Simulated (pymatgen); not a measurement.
# LiMoO₂: X-ray and neutron lines compared

LiMoO₂ in the orthorhombic space group Pnnm, a = 5.084 Å, b = 5.264 Å and c = 3.181 Å (computed by DFT). Both patterns were computed from this one structure by kinematic theory, for Mo Kα radiation (0.7107 Å) and neutrons of 2.41 Å (nuclear scattering alone). The axis d doesn’t depend on the wavelength, so lines of the same planes stand at the same place.

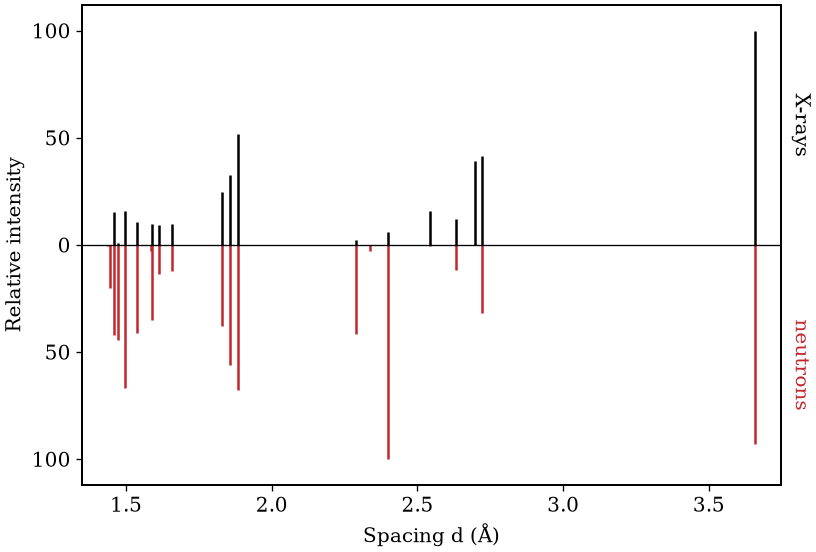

In the range that both cover, (110) (d = 3.657 Å) is the strongest line with X-rays and (111) (d = 2.400 Å) with neutrons. (111) goes from 6 % with X-rays to 100 % with neutrons. X-rays scatter from electrons, so Mo with 42 of them outweighs Li with 3, and the atoms' scattering falls off towards small d. Neutrons scatter from nuclei, without such a fall-off, and with scattering lengths that have nothing to do with the number of electrons: 6.7 fm for Mo, 5.8 fm for O and −1.9 fm for Li. The negative sign of Li means a phase opposite to that of the other nuclei. The X-ray pattern was computed with the atoms at rest, the neutron pattern with B factors of 0.7 to 1.1 Å². Both patterns are scaled to their strongest line in the range shown; lines under about 0.5 % are missing. Whether LiMoO₂ takes this structure at room conditions isn't tested here.

Wall times of the underlying runs (pymatgen, LiMoO2), all on 1 thread of Arm Neoverse V1, shared host:

| run | wall time |
| --- | --- |
| X-ray powder pattern | 1.4 s |
| neutron powder pattern | 1.5 s |
